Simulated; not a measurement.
# C₃H₃AlCl₂O₂: one molecule under many settings

How do the results and run time of C₃H₃AlCl₂O₂ respond when the settings are drawn wide?

The runs use an electronic-structure code, Gaussian basis; the settings change from run to run.

### 1 The geometry

The geometry comes from an earlier relaxation with PBE0-D4 in a triple-zeta def2 set; it is a stationary point, not always the lowest conformer.

11 atoms, charge 0, spin multiplicity 1.

Atoms are counted from 1 here; the program's logs count them from 0.

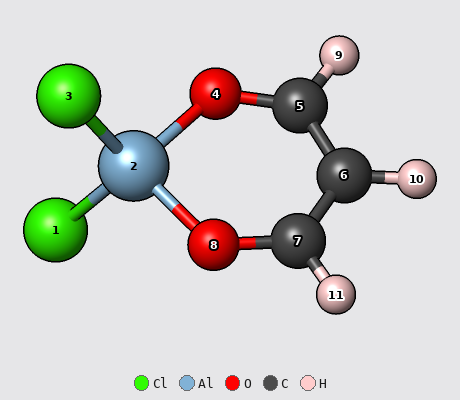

The geometry (chlorine green, aluminium light blue, oxygen red, carbon dark grey, hydrogen pink); atoms are numbered from 1 in the order of the file.

### 2 B97M-V/x2c-TZVPPall

File in.yaml:

```yaml
crystal:
  periodic: [false, false, false]
  atoms:
    - {symbol: Cl, position_ang: [-1.229803, -2.160572, 2.161341]}
    - {symbol: Al, position_ang: [0.336251, -1.110379, 1.249011]}
    - {symbol: Cl, position_ang: [2.296041, -1.451649, 1.903659]}
    - {symbol: O, position_ang: [-0.021603, 0.666901, 1.273616]}
    - {symbol: C, position_ang: [-0.259324, 1.383035, 0.253182]}
    - {symbol: C, position_ang: [-0.277913, 0.936530, -1.061135]}
    - {symbol: C, position_ang: [-0.022320, -0.389979, -1.380803]}
    - {symbol: O, position_ang: [0.243015, -1.312308, -0.550411]}
    - {symbol: H, position_ang: [-0.462383, 2.437798, 0.456407]}
    - {symbol: H, position_ang: [-0.493032, 1.638271, -1.853799]}
    - {symbol: H, position_ang: [-0.043527, -0.694647, -2.430468]}
basis:
  gaussian: {orbitals: x2c-TZVPPall}
hamiltonian: {xc: {name: B97M-V}}
output: {forces: true}
```

Launch:

```
> dft run in.yaml --threads 4 --pin off --events-out ev --progress --plain --max-ram 11315MiB
```

The program printed, cut to the lines that bear on the results:

```text
Functional definition: B97M-V
  name "B97M-V"
  cite "Mardirossian & Head-Gordon, J. Chem. Phys. 142, 074111 (2015) doi:10.1063/1.4907719"
  cite "Becke, J. Chem. Phys. 107, 8554 (1997) doi:10.1063/1.475007"
  cite "Vydrov & Van Voorhis, J. Chem. Phys. 133, 244103 (2010) doi:10.1063/1.3521275"
  # Of w^i u^j: cxij and so on, Table III.
[...]
  gx(w, u) = cx00 + cx01*u + cx02*u^2 + (cx10 + cx11*u)*w
  gss(w, u) = css00 + css02*u^2 + css10*w + (css32*w^3 + css42*w^4)*u^2
  gos(w, u) = cos00 + cos01*u + cos03*u^3 + cos10*w + cos32*w^3*u^2
[...]
      + integral(e_c_pw_mod_opposite_spin*gos(b97_w_opposite, b97_u_opposite)) + vv10(b, c)
1880 factors; their error is unknown
[...]
mean field -38989.97297515 eV, -1432.8550784840 hartree, gradient 3.1e-5 eV, S^2 0.000000; 0 other end points of the search recorded, 0 dependent functions left out
[...]
reference -38989.97304454 eV, -1432.8550810339 hartree; 42, 42 occupied and 281, 281 virtual orbitals, 1880 factors
Total energy: -38989.97304454 eV, -1432.8550810339 hartree
Relativity: scalar
Atom 0 at    -1.229803    -2.160572     2.161341 Å, force     0.095195     0.071876    -0.064167 eV/Å
Atom 1 at     0.336251    -1.110379     1.249011 Å, force    -0.006964     0.025795    -0.028976 eV/Å
Atom 2 at     2.296041    -1.451649     1.903659 Å, force    -0.123235     0.028901    -0.049266 eV/Å
Atom 3 at    -0.021603     0.666901     1.273616 Å, force     0.027218    -0.126987     0.040705 eV/Å
Atom 4 at    -0.259324     1.383035     0.253182 Å, force    -0.054588     0.220711    -0.099790 eV/Å
Atom 5 at    -0.277913     0.936530    -1.061135 Å, force    -0.010823     0.039083    -0.044002 eV/Å
Atom 6 at    -0.022320    -0.389979    -1.380803 Å, force    -0.033987     0.075224    -0.234353 eV/Å
Atom 7 at     0.243015    -1.312308    -0.550411 Å, force     0.013604    -0.027293     0.132625 eV/Å
Atom 8 at    -0.462383     2.437798     0.456407 Å, force     0.042783    -0.220376    -0.041566 eV/Å
Atom 9 at    -0.493032     1.638271    -1.853799 Å, force     0.046312    -0.149645     0.169157 eV/Å
Atom 10 at    -0.043527    -0.694647    -2.430468 Å, force     0.004485     0.062711     0.219634 eV/Å
Dipole moment:    -0.238983     0.811753    -0.915484 e Å
```

It took 23 s on 4 threads of Arm Neoverse V1, shared host; peak memory 0.75 GiB.

Largest force 0.248 eV/Å, dipole 5.99 D.

### 3 PBE0-DH/STO-3G

Set apart from the defaults: atoms shaken by 0.08 Å.

File in.yaml:

```yaml
crystal:
  periodic: [false, false, false]
  atoms:
    - {symbol: Cl, position_ang: [-1.287191, -2.114334, 2.218105]}
    - {symbol: Al, position_ang: [0.264171, -1.100938, 1.167736]}
    - {symbol: Cl, position_ang: [2.387784, -1.484235, 2.067661]}
    - {symbol: O, position_ang: [0.044489, 0.551304, 1.213626]}
    - {symbol: C, position_ang: [-0.192202, 1.390922, 0.231691]}
    - {symbol: C, position_ang: [-0.290285, 1.034446, -1.166602]}
    - {symbol: C, position_ang: [0.022516, -0.450061, -1.312107]}
    - {symbol: O, position_ang: [0.275689, -1.155090, -0.541709]}
    - {symbol: H, position_ang: [-0.547069, 2.553120, 0.509453]}
    - {symbol: H, position_ang: [-0.475207, 1.675328, -1.937526]}
    - {symbol: H, position_ang: [-0.142662, -0.704153, -2.418831]}
basis:
  gaussian: {orbitals: STO-3G}
hamiltonian: {xc: {name: PBE0-DH}}
```

Same command.

The program printed, cut to the lines that bear on the results:

```text
Functional definition: PBE0-DH
  name "PBE0-DH"
  cite "Brémond & Adamo, J. Chem. Phys. 135, 024106 (2011) doi:10.1063/1.3604569"
  cite "Perdew, Burke & Ernzerhof, Phys. Rev. Lett. 77, 3865 (1996) doi:10.1103/PhysRevLett.77.3865"
[...]
699 factors; integrals over basis functions are off by at most 3.9e-5 eV
[...]
mean field -38429.42880990 eV, -1412.2554603612 hartree, gradient 2.3e-6 eV, S^2 0.000000; 0 other end points of the search recorded, 0 dependent functions left out
20 core orbitals not correlated: weight in the atoms' cores, before any rotation towards them, 0.999 or more for the frozen orbitals, at most 0.000 for the correlated occupied ones
reference -38429.42882292 eV, -1412.2554608398 hartree; 22, 22 occupied and 13, 13 virtual orbitals, 699 factors
second order -10.89209543 eV of doubles, -0.00000000 eV of singles
Total energy: -38430.79033485 eV, -1412.3054954804 hartree
```

Run time: 1.2 s. Hardware: 4 threads of Arm Neoverse V1, shared host.

### 4 PBE/cc-pVTZ-DK

Set apart from the defaults: D3(BJ) with three-body dispersion, high accuracy.

File in.yaml:

```yaml
crystal:
  periodic: [false, false, false]
  atoms:
    - {symbol: Cl, position_ang: [-1.229803, -2.160572, 2.161341]}
    - {symbol: Al, position_ang: [0.336251, -1.110379, 1.249011]}
    - {symbol: Cl, position_ang: [2.296041, -1.451649, 1.903659]}
    - {symbol: O, position_ang: [-0.021603, 0.666901, 1.273616]}
    - {symbol: C, position_ang: [-0.259324, 1.383035, 0.253182]}
    - {symbol: C, position_ang: [-0.277913, 0.936530, -1.061135]}
    - {symbol: C, position_ang: [-0.022320, -0.389979, -1.380803]}
    - {symbol: O, position_ang: [0.243015, -1.312308, -0.550411]}
    - {symbol: H, position_ang: [-0.462383, 2.437798, 0.456407]}
    - {symbol: H, position_ang: [-0.493032, 1.638271, -1.853799]}
    - {symbol: H, position_ang: [-0.043527, -0.694647, -2.430468]}
basis:
  gaussian: {orbitals: cc-pVTZ-DK}
hamiltonian: {xc: {name: PBE}, dispersion: d3bjatm}
accuracy: high
```

Launched as before.

The program printed:

```text
Functional definition: PBE
  name "PBE"
  cite "Perdew, Burke & Ernzerhof, Phys. Rev. Lett. 77, 3865 (1996) doi:10.1103/PhysRevLett.77.3865"
  parent pbe
  parameter kappa = 0.804
  parameter beta = 0.06672455060314922
  exchange = pbe_x(kappa = kappa, mu = beta*pi^2/3)
  correlation = pbe_c(beta = beta)
5135 factors; integrals over basis functions are off by at most 3.7e-9 eV
mean field evaluation 1: about -38967.5013 eV, gradient 7.3e1 eV
mean field evaluation 2: about -38951.6134 eV, gradient 1.2e2 eV
mean field evaluation 4: about -38977.3927 eV, gradient 9.6e0 eV
mean field evaluation 8: about -38977.5862 eV, gradient 8.3e-1 eV
mean field evaluation 16: about -38977.5876 eV, gradient 6.4e-4 eV
mean field -38977.58757123 eV, -1432.3999232850 hartree, gradient 5.7e-8 eV, S^2 0.000000; 0 other end points of the search recorded, 0 dependent functions left out
reference -38977.58757557 eV, -1432.3999234445 hartree; 42, 42 occupied and 252, 252 virtual orbitals, 5135 factors
Total energy: -38977.92574717 eV, -1432.4123510214 hartree
Relativity: scalar
```

Run time: 24 s. Hardware: 4 threads of Arm Neoverse V1, shared host; peak memory 2.5 GiB.

### 5 HSE06/6-31G*

Options: atoms shaken by 0.15 Å, density fitting with def2-universal-jkfit, D4 dispersion.

File in.yaml:

```yaml
crystal:
  periodic: [false, false, false]
  atoms:
    - {symbol: Cl, position_ang: [-1.169795, -1.951635, 2.553430]}
    - {symbol: Al, position_ang: [0.458484, -1.215537, 1.329903]}
    - {symbol: Cl, position_ang: [2.228837, -1.527536, 2.001407]}
    - {symbol: O, position_ang: [0.036659, 0.506151, 1.444676]}
    - {symbol: C, position_ang: [0.027177, 1.545976, 0.270132]}
    - {symbol: C, position_ang: [-0.449671, 1.068297, -1.364682]}
    - {symbol: C, position_ang: [0.123719, -0.363522, -1.021830]}
    - {symbol: O, position_ang: [0.123481, -1.362850, -0.600323]}
    - {symbol: H, position_ang: [-0.464252, 2.274250, 0.395286]}
    - {symbol: H, position_ang: [-0.474329, 1.618293, -2.085619]}
    - {symbol: H, position_ang: [-0.316896, -0.814890, -2.342994]}
basis:
  gaussian: {orbitals: "6-31G*", fitting: {mean_field: def2-universal-jkfit}}
hamiltonian: {xc: {name: HSE06}, dispersion: d4}
```

Same command.

The program printed, cut to the lines that bear on the results:

```text
Functional definition: HSE06
  name "HSE06"
  cite "Heyd, Scuseria & Ernzerhof, J. Chem. Phys. 118, 8207 (2003) doi:10.1063/1.1564060"
  cite "Krukau, Vydrov, Izmaylov & Scuseria, J. Chem. Phys. 125, 224106 (2006) doi:10.1063/1.2404663"
  cite "Heyd & Scuseria, J. Chem. Phys. 120, 7274 (2004) doi:10.1063/1.1668634"
  cite "Ernzerhof & Perdew, J. Chem. Phys. 109, 3313 (1998) doi:10.1063/1.476928"
  cite "Perdew, Burke & Ernzerhof, Phys. Rev. Lett. 77, 3865 (1996) doi:10.1103/PhysRevLett.77.3865"
  parent pbe
[...]
  # The whole range is PBE's own exchange, as in plane waves. The composition of these papers is wPBEh.
[...]
817 factors; integrals over basis functions are off by at most 8.6e-2 eV
817 factors; integrals over basis functions are off by at most 1.8e-7 eV
[...]
mean field -38867.53598318 eV, -1428.3556020199 hartree, gradient 4.9e-5 eV, S^2 0.000000; 0 other end points of the search recorded, 0 dependent functions left out
reference -38867.53602718 eV, -1428.3556036366 hartree; 42, 42 occupied and 96, 96 virtual orbitals, 817 factors
Total energy: -38867.84222527 eV, -1428.3668562088 hartree
```

Run time: 2.5 s. Hardware: 4 threads of Arm Neoverse V1, shared host; peak memory 0.47 GiB.

### 6 r2SCANh/6-31++G**

This run has multiplicity 3, D3(BJ) dispersion, relativity set to scalar.

File in.yaml:

```yaml
crystal:
  periodic: [false, false, false]
  atoms:
    - {symbol: Cl, position_ang: [-1.229803, -2.160572, 2.161341]}
    - {symbol: Al, position_ang: [0.336251, -1.110379, 1.249011]}
    - {symbol: Cl, position_ang: [2.296041, -1.451649, 1.903659]}
    - {symbol: O, position_ang: [-0.021603, 0.666901, 1.273616]}
    - {symbol: C, position_ang: [-0.259324, 1.383035, 0.253182]}
    - {symbol: C, position_ang: [-0.277913, 0.936530, -1.061135]}
    - {symbol: C, position_ang: [-0.022320, -0.389979, -1.380803]}
    - {symbol: O, position_ang: [0.243015, -1.312308, -0.550411]}
    - {symbol: H, position_ang: [-0.462383, 2.437798, 0.456407]}
    - {symbol: H, position_ang: [-0.493032, 1.638271, -1.853799]}
    - {symbol: H, position_ang: [-0.043527, -0.694647, -2.430468]}
basis:
  gaussian: {orbitals: "6-31++G**"}
magnetization: {spin_polarized: true, initial_magnetization: 2}
hamiltonian: {xc: {name: r2SCANh}, dispersion: d3bj, pseudopotentials: {relativity: scalar}}
output: {forces: true}
```

Same command.

The program printed, cut to the lines that bear on the results:

```text
Warning: the engine holds no damping parameters fitted to this dispersion correction and functional, so the run takes those fitted to r2scanh beside the three-body term, which d3bj leaves out (hamiltonian.dispersion, under Limitations)
Functional definition: r2SCANh
  name "r2SCANh"
  cite "Bursch, Neugebauer, Ehlert & Grimme, J. Chem. Phys. 156, 134105 (2022) doi:10.1063/5.0086040"
  cite "Furness, Kaplan, Ning, Perdew & Sun, J. Phys. Chem. Lett. 11, 8208 (2020) doi:10.1021/acs.jpclett.0c02405"
  cite "Furness, Kaplan, Ning, Perdew & Sun, J. Phys. Chem. Lett. 11, 9248 (2020) doi:10.1021/acs.jpclett.0c03077"
  parent r2scan
[...]
1576 factors; integrals over basis functions are off by at most 1.3e-3 eV
[...]
mean field -38974.24820151 eV, -1432.2772037113 hartree, gradient 4.0e-5 eV, S^2 2.007878; 4 other end points of the search recorded, 0 dependent functions left out
[...]
reference -38974.24825432 eV, -1432.2772056519 hartree; 43, 41 occupied and 139, 141 virtual orbitals, 1576 factors
[...]
Relativity: scalar
Atom 0 at    -1.229803    -2.160572     2.161341 Å, force    -0.069741    -0.022090     0.013862 eV/Å
Atom 1 at     0.336251    -1.110379     1.249011 Å, force     0.028858    -0.089612     0.101445 eV/Å
Atom 2 at     2.296041    -1.451649     1.903659 Å, force     0.073910     0.007979     0.002042 eV/Å
Atom 3 at    -0.021603     0.666901     1.273616 Å, force     0.444497    -1.475252     1.616120 eV/Å
Atom 4 at    -0.259324     1.383035     0.253182 Å, force    -0.675759     3.353660     0.357452 eV/Å
Atom 5 at    -0.277913     0.936530    -1.061135 Å, force    -0.079662     0.283217    -0.318871 eV/Å
Atom 6 at    -0.022320    -0.389979    -1.380803 Å, force    -0.135302    -0.688125    -3.367595 eV/Å
Atom 7 at     0.243015    -1.312308    -0.550411 Å, force     0.438059    -1.426741     1.660764 eV/Å
Atom 8 at    -0.462383     2.437798     0.456407 Å, force     0.013539    -0.100440    -0.066389 eV/Å
Atom 9 at    -0.493032     1.638271    -1.853799 Å, force    -0.028432     0.082836    -0.093951 eV/Å
Atom 10 at    -0.043527    -0.694647    -2.430468 Å, force    -0.009967     0.074568     0.095121 eV/Å
Dipole moment:    -0.273199     0.922894    -1.041045 e Å
```

Wall time 22 s (4 threads of Arm Neoverse V1, shared host); peak memory 0.96 GiB.

Largest force 3.440 eV/Å, dipole 6.81 D, ⟨S²⟩ 2.008.

(Continued in part 2 of 2.)
